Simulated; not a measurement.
**N_i (void) (0) in a 108-atom cell of SiC (P6_3mc)**

One charge state (0) of a interstitial in SiC (P6_3mc), run in a cell of 108 host atoms with 1 N put in.

Main program and level: unnamed code; plane-wave PAW DFT, r2SCAN; relaxation and single points of a defect supercell.

## Step 1: The starting structure

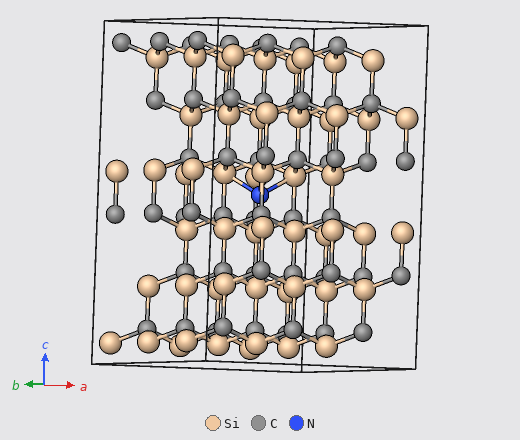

Start, viewed slightly off an axis; silicon light orange, carbon grey, nitrogen blue.

The cell holds 109 atoms: 54 Si, 54 C and 1 N. Cell: a = 9.236 Å, b = 9.236 Å, c = 15.108 Å, α = 90.0°, β = 90.0°, γ = 120.0°. It derives from SiC (space group P6_3mc). Nearest the centre at fractional (0.111, 0.222, 0.437): N109 at 0.00 Å, Si5 at 2.01 Å, Si53 at 2.01 Å, Si17 at 2.01 Å, C8 at 2.01 Å, C56 at 2.01 Å, C20 at 2.01 Å, Si74 at 2.37 Å.

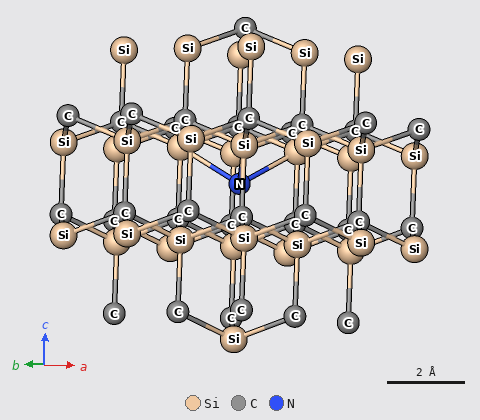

The atoms within 5 Å of the centre.

The host's dielectric constants go in as inputs: (7.09, 7.09, 7.35) for the electrons alone, (10.43, 10.43, 10.95) with the ions, computed on the host (DFPT, PBEsol, on the r2SCAN cell), and a cell off the functional's own equilibrium shifts the ionic part.

The cell's shortest repeat is 9.2 Å.

Spin is on, and the cell's moment is fixed at 1 μB.

## Step 2: Geometry, r2SCAN

Random displacements of about 0.05 Å break the site symmetry at the start, so that the relaxation can reach a distorted minimum if there is one. Forces are taken at one point at (¼, ¼, ¼). The electron count is odd, so at least one spin is unpaired; this run locks the moment at 1 μB.

File q0_M1.relax/input.yaml:

```yaml
crystal:
  lattice:
    - [9.23599493, 0.0, 0.0]
    - [-4.61799746, 7.99860624, 0.0]
    - [0.0, 0.0, 15.1078644]
  atoms:
    - { symbol: Si, position: [0.11111111, 0.22222222, 0.8329854] }
    - { symbol: Si, position: [0.22222222, 0.11111111, 0.3329854] }
    - { symbol: Si, position: [0.22222222, 0.11111111, 0.66650102] }
    - { symbol: Si, position: [0.11111111, 0.22222222, 0.16650102] }
    - { symbol: Si, position: [0.0, 0.0, 0.49972248] }
    - { symbol: Si, position: [0.0, 0.0, 0.99972248] }
    - { symbol: C, position: [0.0, 0.0, 0.87436694] }
    - { symbol: C, position: [0.0, 0.0, 0.37436694] }
    - { symbol: C, position: [0.11111111, 0.22222222, 0.70799668] }
    - { symbol: C, position: [0.22222222, 0.11111111, 0.20799668] }
    - { symbol: C, position: [0.22222222, 0.11111111, 0.54152848] }
    - { symbol: C, position: [0.11111111, 0.22222222, 0.04152848] }
    - { symbol: Si, position: [0.11111111, 0.55555556, 0.8329854] }
    - { symbol: Si, position: [0.22222222, 0.44444444, 0.3329854] }
    - { symbol: Si, position: [0.22222222, 0.44444444, 0.66650102] }
    - { symbol: Si, position: [0.11111111, 0.55555556, 0.16650102] }
    - { symbol: Si, position: [0.0, 0.33333333, 0.49972248] }
    - { symbol: Si, position: [0.0, 0.33333333, 0.99972248] }
    - { symbol: C, position: [0.0, 0.33333333, 0.87436694] }
    - { symbol: C, position: [0.0, 0.33333333, 0.37436694] }
    - { symbol: C, position: [0.11111111, 0.55555556, 0.70799668] }
    - { symbol: C, position: [0.22222222, 0.44444444, 0.20799668] }
    - { symbol: C, position: [0.22222222, 0.44444444, 0.54152848] }
    - { symbol: C, position: [0.11111111, 0.55555556, 0.04152848] }
    - { symbol: Si, position: [0.11111111, 0.88888889, 0.8329854] }
    - { symbol: Si, position: [0.22222222, 0.77777778, 0.3329854] }
    - { symbol: Si, position: [0.22222222, 0.77777778, 0.66650102] }
    - { symbol: Si, position: [0.11111111, 0.88888889, 0.16650102] }
    - { symbol: Si, position: [0.0, 0.66666667, 0.49972248] }
    - { symbol: Si, position: [0.0, 0.66666667, 0.99972248] }
    - { symbol: C, position: [0.0, 0.66666667, 0.87436694] }
    - { symbol: C, position: [0.0, 0.66666667, 0.37436694] }
    - { symbol: C, position: [0.11111111, 0.88888889, 0.70799668] }
    - { symbol: C, position: [0.22222222, 0.77777778, 0.20799668] }
    - { symbol: C, position: [0.22222222, 0.77777778, 0.54152848] }
    - { symbol: C, position: [0.11111111, 0.88888889, 0.04152848] }
    - { symbol: Si, position: [0.44444444, 0.22222222, 0.8329854] }
    - { symbol: Si, position: [0.55555556, 0.11111111, 0.3329854] }
    - { symbol: Si, position: [0.55555556, 0.11111111, 0.66650102] }
    - { symbol: Si, position: [0.44444444, 0.22222222, 0.16650102] }
    - { symbol: Si, position: [0.33333333, 0.0, 0.49972248] }
    - { symbol: Si, position: [0.33333333, 0.0, 0.99972248] }
    - { symbol: C, position: [0.33333333, 0.0, 0.87436694] }
    - { symbol: C, position: [0.33333333, 0.0, 0.37436694] }
    - { symbol: C, position: [0.44444444, 0.22222222, 0.70799668] }
    - { symbol: C, position: [0.55555556, 0.11111111, 0.20799668] }
    - { symbol: C, position: [0.55555556, 0.11111111, 0.54152848] }
    - { symbol: C, position: [0.44444444, 0.22222222, 0.04152848] }
    - { symbol: Si, position: [0.44444444, 0.55555556, 0.8329854] }
    - { symbol: Si, position: [0.55555556, 0.44444444, 0.3329854] }
    - { symbol: Si, position: [0.55555556, 0.44444444, 0.66650102] }
    - { symbol: Si, position: [0.44444444, 0.55555556, 0.16650102] }
    - { symbol: Si, position: [0.33333333, 0.33333333, 0.49972248] }
    - { symbol: Si, position: [0.33333333, 0.33333333, 0.99972248] }
    - { symbol: C, position: [0.33333333, 0.33333333, 0.87436694] }
    - { symbol: C, position: [0.33333333, 0.33333333, 0.37436694] }
    - { symbol: C, position: [0.44444444, 0.55555556, 0.70799668] }
    - { symbol: C, position: [0.55555556, 0.44444444, 0.20799668] }
    - { symbol: C, position: [0.55555556, 0.44444444, 0.54152848] }
    - { symbol: C, position: [0.44444444, 0.55555556, 0.04152848] }
[... 34 lines left out ...]
    - { symbol: C, position: [0.88888889, 0.44444444, 0.54152848] }
    - { symbol: C, position: [0.77777778, 0.55555556, 0.04152848] }
    - { symbol: Si, position: [0.77777778, 0.88888889, 0.8329854] }
    - { symbol: Si, position: [0.88888889, 0.77777778, 0.3329854] }
    - { symbol: Si, position: [0.88888889, 0.77777778, 0.66650102] }
    - { symbol: Si, position: [0.77777778, 0.88888889, 0.16650102] }
    - { symbol: Si, position: [0.66666667, 0.66666667, 0.49972248] }
    - { symbol: Si, position: [0.66666667, 0.66666667, 0.99972248] }
    - { symbol: C, position: [0.66666667, 0.66666667, 0.87436694] }
    - { symbol: C, position: [0.66666667, 0.66666667, 0.37436694] }
    - { symbol: C, position: [0.77777778, 0.88888889, 0.70799668] }
    - { symbol: C, position: [0.88888889, 0.77777778, 0.20799668] }
    - { symbol: C, position: [0.88888889, 0.77777778, 0.54152848] }
    - { symbol: C, position: [0.77777778, 0.88888889, 0.04152848] }
    - { symbol: "N", position: [0.111111, 0.222222, 0.437048] }
  host:
    repeats: [3, 3, 1]
    atoms:
      - { symbol: Si, position: [0.33333333, 0.66666667, 0.8329854] }
      - { symbol: Si, position: [0.66666667, 0.33333333, 0.3329854] }
      # ... 10 more atoms of the perfect host
basis:
  ecutwfc: 500
  xc_grid: 2
hamiltonian:
  xc: r2scan
  pseudopotentials: { kind: paw, paw: { folder: soft_1 } }
kpoints:
  mp_grid: { grid: [1, 1, 1], shift: [0.25, 0.25, 0.25] }
magnetization:
  spin_polarized: true
  initial_magnetization: 1
  spin_locking: { lock_magnetization: hard }
scf:
  occupations: { method: fixed }
  max_iter: 60
output:
  forces: true
  charged_corrections:
    epsilon: [7.09, 7.09, 7.35]
    static_epsilon: [10.43, 10.43, 10.95]
    defect_position: [0.111111, 0.222222, 0.437048]
relax:
  f_tol: 0.02
  max_steps: 80
  random_displacement: { amplitude: 0.05, seed: 1923 }
checkpoint:
  write: "../q0_M1.relax.run"
  compress: false
  write_wavefunctions: true
  write_every: 100000
```

On the command line:

```console
> dft run input.yaml --threads 4 --pin off --max-ram 15073MiB --backend cpu --events-out ev --progress --plain --runs-dir out
```

Numbers of over 12 decimals in the logs are rounded to 6 here.

What it wrote:

```text
[... repeated set-up lines and file paths are left out, and long positions are rounded to six places ...]
Warning: This run holds its total moment fixed (magnetization.spin_locking.lock_magnetization: hard) and mixes its density by anderson or broyden (scf.mixing.algorithm, typed or taken by auto). [...]
Engine: dft, aarch64-unknown-linux-gnu
Pseudopotentials: kind: paw
Pseudopotential: Si, paw, valence charge 4, recommended cutoff 500 eV (meta_gga), soft_1/Si.paw
Pseudopotential: C, paw, valence charge 4, recommended cutoff 500 eV (meta_gga), soft_1/C.paw
Pseudopotential: N, paw, valence charge 5, recommended cutoff 500 eV (meta_gga), soft_1/N.paw
Functional definition: r2SCAN
  parameter k0 = 0.174
  parameter k1 = 0.065
  parameter a1 = 4.9479
  exchange = r2scan_x(k0 = k0, k1 = k1, a1 = a1)
  correlation = r2scan_c
Crystal: 109 atoms, lattice volume = 1116.095 Å³
Basis set: ecut = 500 eV, 28399 PW (Γ), exchange–correlation on 144×144×240 points (8 copies of the dense FFT grid, shifted against one another)
Bands: 328, of which v1, the nominal top of the filled ones, is band 219 counted from 1 (218 counted from 0)
Symmetry: 1 space group operations
k-points: 1
Non-local potential: Si, projectors of the file, l = 0: 2, l = 1: 2, l = 2: 1
Non-local potential: C, projectors of the file, l = 0: 2, l = 1: 2, l = 2: 1
Non-local potential: N, projectors of the file, l = 0: 2, l = 1: 2, l = 2: 1
PAW form: soft (Blöchl's): semilocal exchange-correlation on the pseudo side does not see the compensation charge
PAW frozen core: Si, regenerated for the run's functional (the file was generated under x = pbe(κ = 0.804, μ = 0.219515), c = pbe(β = 0.066725))
PAW frozen core: C, regenerated for the run's functional (the file was generated under x = pbe(κ = 0.804, μ = 0.219515), c = pbe(β = 0.066725))
PAW frozen core: N, regenerated for the run's functional (the file was generated under x = pbe(κ = 0.804, μ = 0.219515), c = pbe(β = 0.066725))
PAW one-centre angular grid: Si, 302 points (default); XC on 160 Gauss nodes
PAW one-centre angular grid: C, 302 points (default); XC on 219 of its mesh's 2255 points in the sphere
PAW one-centre angular grid: N, 302 points (default); XC on 160 Gauss nodes
Initial density: superposition of atomic densities (chi_scale 0.1, normalization cell, long waves kept (reshape's long-wave potential 0.40 eV rms))
Starting moments: Σ|m| = 1 μB on 109 of 109 sites
Initial wavefunctions: pseudopotential atomic-orbital guess
Functional: x = r2scan, c = r2scan; τ floored in thin density (d = 2e-4 eV/Å³)
SCF iter   1: F=—  HF=-48581.710053 eV  |F-HF|=—  |Δ(HF+E_count)|=         —  Δρ=7.30e-2 (↑7.21e-2 ↓7.30e-2)  dr2=2.96e2  dr2_τ=7.52e0  dr2_m=1.69e-1  M=1.000 μB ∫|m|=1.005 μB  β_m=1.20  ethr=3.10e-3  ⟨swp⟩=5.0  Hψ=2242  notcnv=0  defer=210
preconditioner: auto → Resta (q_TF=auto, 2.334 Å⁻¹)  ε∞=3.9  [insulator: Δε(μ)=0.200 eV  Ē_g=13.705 eV  n_scr=244 (ndim 8)  ℏωp=23.2 eV  f_vac=0.000  ε∞_Penn≈3.9]
spin=Collinear: Resta preconditioning applied to the charge; magnetization (m = ρ↑ − ρ↓) channel mixes plain (no charge-response kernel on spin).
SCF iter   2: F=—  HF=-48524.183597 eV  |F-HF|=—  |Δ(HF+E_count)|=    5.75e1  Δρ=4.22e-2 (↑4.22e-2 ↓4.20e-2)  dr2=9.44e1  dr2_τ=4.35e-1  dr2_m=6.48e-2  M=1.000 μB ∫|m|=1.230 μB  β_m=1.20  ethr=3.10e-3  ⟨swp⟩=3.0  Hψ=1129  notcnv=0  defer=214  κ⁻¹=1.0e0(r=1)
SCF iter   3: F=—  HF=-48506.738967 eV  |F-HF|=—  |Δ(HF+E_count)|=    1.74e1  Δρ=1.66e-2 (↑1.65e-2 ↓1.66e-2)  dr2=9.00e0  dr2_τ=6.40e-2  dr2_m=2.42e-2  M=1.000 μB ∫|m|=1.784 μB  β_m=1.20  ethr=3.10e-3  ⟨swp⟩=3.0  Hψ=1127  notcnv=0  defer=214  κ⁻¹=7.9e-2(r=2)
SCF iter   4: F=—  HF=-48507.535475 eV  |F-HF|=—  |Δ(HF+E_count)|=   7.97e-1  Δρ=1.07e-2 (↑1.07e-2 ↓1.07e-2)  dr2=2.93e0  dr2_τ=1.66e-2  dr2_m=2.63e-3  M=1.000 μB ∫|m|=1.923 μB  β_m=1.20  ethr=2.06e-3  ⟨swp⟩=2.5  Hψ=1115  notcnv=0  defer=214  κ⁻¹=4.7e-3(r=3)
SCF iter   5: F=—  HF=-48508.127108 eV  |F-HF|=—  |Δ(HF+E_count)|=   5.92e-1  Δρ=2.63e-3 (↑2.63e-3 ↓2.50e-3)  dr2=2.05e-1  dr2_τ=2.88e-3  dr2_m=3.09e-3  M=1.000 μB ∫|m|=1.903 μB  β_m=1.20  ethr=6.69e-4  ⟨swp⟩=2.5  Hψ=894  notcnv=0  defer=214  κ⁻¹=7.3e-4(r=4)
SCF iter   6: F=—  HF=-48508.156704 eV  |F-HF|=—  |Δ(HF+E_count)|=   2.96e-2  Δρ=9.27e-4 (↑9.27e-4 ↓8.84e-4)  dr2=3.06e-2  dr2_τ=2.51e-4  dr2_m=3.61e-4  M=1.000 μB ∫|m|=1.898 μB  β_m=1.20  ethr=4.69e-5  ⟨swp⟩=3.0  Hψ=894  notcnv=0  defer=215  κ⁻¹=2.1e-4(r=5)
SCF iter   7: F=—  HF=-48508.164389 eV  |F-HF|=—  |Δ(HF+E_count)|=   7.68e-3  Δρ=5.29e-4 (↑5.08e-4 ↓5.29e-4)  dr2=5.83e-3  dr2_τ=6.03e-5  dr2_m=2.88e-4  M=1.000 μB ∫|m|=1.916 μB  β_m=1.20  ethr=7.00e-6  ⟨swp⟩=3.0  Hψ=894  notcnv=0  defer=215  κ⁻¹=1.6e-5(r=6)
SCF iter   8: F=—  HF=-48508.167528 eV  |F-HF|=—  |Δ(HF+E_count)|=   3.14e-3  Δρ=3.43e-4 (↑3.16e-4 ↓3.43e-4)  dr2=2.03e-3  dr2_τ=2.04e-5  dr2_m=2.41e-4  M=1.000 μB ∫|m|=1.934 μB  β_m=1.20  ethr=1.33e-6  ⟨swp⟩=3.0  Hψ=1103  notcnv=0  defer=215  κ⁻¹=4.8e-6(r=7)
SCF iter   9: F=—  HF=-48508.170810 eV  |F-HF|=—  |Δ(HF+E_count)|=   3.28e-3  Δρ=2.37e-4 (↑1.85e-4 ↓2.37e-4)  dr2=4.46e-4  dr2_τ=7.85e-6  dr2_m=2.47e-4  M=1.000 μB ∫|m|=1.959 μB  β_m=1.20  ethr=4.64e-7  ⟨swp⟩=3.0  Hψ=1145  notcnv=0  defer=215  κ⁻¹=1.4e-6(r=8)
[...]
relax step  13: F+E_penalty+E_count = -48516.32621548 eV  Δ(F+E_penalty+E_count) = +4.793e-2 eV  max|allowed force component| = 1.256e0 eV/Å  Δτ_max = 0.1879 Å  (8 SCF iters, dr2 threshold 1.00e-4 eV, rejected (line search))
relax step  14: F+E_penalty+E_count = -48516.48669969 eV  Δ(F+E_penalty+E_count) = -1.126e-1 eV  max|allowed force component| = 2.201e-1 eV/Å  Δτ_max = 0.0625 Å  (11 SCF iters, accepted)
relax step  15: F+E_penalty+E_count = -48516.48902406 eV  Δ(F+E_penalty+E_count) = -2.324e-3 eV  max|allowed force component| = 7.279e-2 eV/Å  Δτ_max = 0.0264 Å  (7 SCF iters, dr2 threshold 3.03e-6 eV, accepted)
relax step  16: F+E_penalty+E_count = -48516.49000917 eV  Δ(F+E_penalty+E_count) = -9.851e-4 eV  max|allowed force component| = 2.489e-2 eV/Å  Δτ_max = 0.0063 Å  (8 SCF iters, accepted)
[...]
relax step  17: F+E_penalty+E_count = -48516.49010158 eV  Δ(F+E_penalty+E_count) = -9.241e-5 eV  max|allowed force component| = 5.295e-3 eV/Å  Δτ_max = 0.0022 Å  (6 SCF iters, accepted)
NSCF: frozen V_eff on 1 k-points
the band table was solved once a step of the walk had ended and its energy, with any forces and stress, was formed, with the checks that follow a solve (3355 applications of the Hamiltonian). They found nothing against the state; [...]
iter 1 solved again at ethr=1.76e-11 eV; its pass at ethr=3.10e-3 eV (dr2=7.69e-8 eV) is discarded
SCF iter   1: F=—  HF=-48516.490102 eV  |F-HF|=—  |Δ(HF+E_count)|=         —  Δρ=1.73e-6 (↑1.71e-6 ↓1.73e-6)  dr2=7.68e-8  dr2_τ=5.61e-10  dr2_m=6.20e-10  M=1.000 μB ∫|m|=1.157 μB  β_m=1.20  ethr=1.76e-11  ⟨swp⟩=1.0  Hψ=1826  notcnv=0
SCF iter   2: F=-48516.490102 eV  HF=-48516.490102 eV  |F-HF|=1.99e-8  |Δ(HF+E_count)|=   1.66e-8  Δρ=1.26e-6 (↑1.26e-6 ↓1.26e-6)  dr2=3.90e-8  dr2_τ=2.55e-10  dr2_m=2.43e-11  M=1.000 μB ∫|m|=1.157 μB  ethr=1.76e-11  ⟨swp⟩=3.0  Hψ=1430  notcnv=0
SCF 18 converged in 2 iterations: F = -48516.490102 eV  dr2 = 3.90e-8
NSCF: frozen V_eff on 1 k-points
the band table was solved once a step of the walk had ended and its energy, with any forces and stress, was formed, with the checks that follow a solve (2130 applications of the Hamiltonian). They found nothing against the state; [...]
SCF converged after 2 iterations
Stability not checked: this state was not tested for a lower state beside it, because the mixer in use, unlike msr1, does not test its closes by its own steps (another_mixer; see scf.mixing.algorithm and scf.lower_state_search)
Magnetization: 1.0000 μB (219.0000 up, 218.0000 down)
Absolute magnetization: 1.1598 μB (∫|ρ↑−ρ↓|, with the PAW one-centre terms)
Spin contamination: 0.0069 ħ² per cell (⟨S²⟩ above its minimum at these occupations)
Per-site moments (μB) at R_I (Å): [(-0.000123665, 0.773936), (-7.960395086681423e-5, 0.782856), (-0.00252759, 0.734115), [... 106 left out ...]
Free energy (F): -48516.490102 eV
Harris-Foulkes:  -48516.490102 eV  (|F-HF|=1.99e-8)
Internal energy: -48516.490102 eV  (E = F + TS)
E sigma→0 (E₀):  -48516.490102 eV
Fermi energy:    10.252328 (↑ 10.252328, ↓ 10.138530) eV
--- Per-component energies (eV) ---
  E_band       = 1392.419868
  E_kinetic    = 7366.699055
  E_local      = -5428.770731  (includes V_loc(G=0)·N_el)
  E_nonlocal   = 2419.296577
  E_hartree    = 1859.248569
  E_xc         = -5544.553877
  E_vxc        = -6456.261328  (∫ρ·V_xc dr)
  E_paw        = -33606.482511  (= ΣΔE_a)
  E_vpaw       = -528.414281  (= ΣTr[D̂ρ^β])
  E_aug_tail   = 0.000796  (compensation charges beyond the density's cutoff)
  E_vtau       = 301.372650  (kinetic-family band-sum trace: ∫τ·v_τ [+ j·A + Jᵃ·Aᵃ] dr)
  E_ewald      = -15576.433237
  E_core_change = -5.494742  (= ΣΔE_core)
  E_smearing   = -0.000000  (= −TS)
  E_closure    = 0.000000  (closes the sum)
  Σ components = -48516.490102   (vs F -48516.490102, Δ=0.00e0)
--- Forces (eV/Å), atoms counted from 1 ---
  atom   1  Si     0.00063997     0.00010410     0.00079223
  atom   2  Si    -0.00034049     0.00017893    -0.00220928
  [... 2 atoms left out ...]
  atom   5  Si    -0.00044378    -0.00465037    -0.00278481
  [... 2 atoms left out ...]
  atom   8  C      0.00403280    -0.00059365     0.00195499
  [... 5 atoms left out ...]
  atom  14  Si    -0.00041585     0.00024732    -0.00035183
  [... 2 atoms left out ...]
  atom  17  Si     0.00095626    -0.00035017    -0.00053481
  [... 2 atoms left out ...]
  atom  20  C      0.00445141    -0.00202394     0.00082507
  [... 32 atoms left out ...]
  atom  53  Si     0.00248239     0.00170347    -0.00291098
  [... 2 atoms left out ...]
  atom  56  C      0.00246965    -0.00234636     0.00179019
  [... 17 atoms left out ...]
  atom  74  Si    -0.00084362    -0.00016829    -0.00028949
  [... 34 atoms left out ...]
  atom 109  N      0.00117951    -0.00052157    -0.00156759
  max |Σ_I F_I| component: 1.56e-2 eV/Å
--- Band table (eV) ---
  k-point 0 ↑: bands = ["-9.4691", "-6.3586", "-6.0995", "-5.9402", [... 320 left out ...] "18.2131", "18.2381", "18.2874", "18.2982"]
  k-point 0 ↓: bands = ["-9.1798", "-6.3550", "-6.0939", "-5.9314", [... 320 left out ...] "18.2192", "18.2434", "18.2949", "18.3057"]
--- Relaxed structure (17 steps of the walk, 16 accepted, 0 SCFs on fresh bases) ---
  F+E_penalty+E_count = -48516.49010158 eV   max|allowed force component| = 5.295e-3 eV/Å
  atoms:
    - { symbol: Si, position: [0.111540, 0.221772, 0.833399] }
    - { symbol: Si, position: [0.218176, 0.115072, 0.337557] }
    [... 2 atoms left out ...]
    - { symbol: Si, position: [-0.019488, 0.002246, 0.489630] }
    [... 2 atoms left out ...]
    - { symbol: C, position: [-0.013396, -0.002208, 0.367094] }
    [... 5 atoms left out ...]
    - { symbol: Si, position: [0.219856, 0.450378, 0.329085] }
    [... 2 atoms left out ...]
    - { symbol: Si, position: [-0.003120, 0.336477, 0.498365] }
    [... 2 atoms left out ...]
    - { symbol: C, position: [-0.002362, 0.335667, 0.372758] }
    [... 32 atoms left out ...]
    - { symbol: Si, position: [0.331105, 0.352870, 0.489579] }
    [... 2 atoms left out ...]
    - { symbol: C, position: [0.335392, 0.346612, 0.367031] }
    [... 17 atoms left out ...]
    - { symbol: Si, position: [0.882955, 0.113433, 0.329090] }
    [... 34 atoms left out ...]
    - { symbol: N, position: [0.188410, 0.145019, 0.500517] }
```

The job ended after 24 min (4 threads of Arm Neoverse V1, shared host; peak memory 5.3 GiB).

(Part 1 of 2 ends here.)

[Logs are printed without paths, hosts, clocks, repeated set-up lines and the standing remarks that a program may print on its own settings, such as how far it seeks lower states.]

[Hosts, paths, dates, database ids (printed as entryN), source tags and the programs' standing remarks are cut or masked in the printed files.]

[A defect's name tells the site on which it was built; relaxed atoms can leave that site.]

[For some hosts the program warned that the k-mesh of the response run may be too coarse for force constants and the static dielectric constant; such warnings are not shown here.]
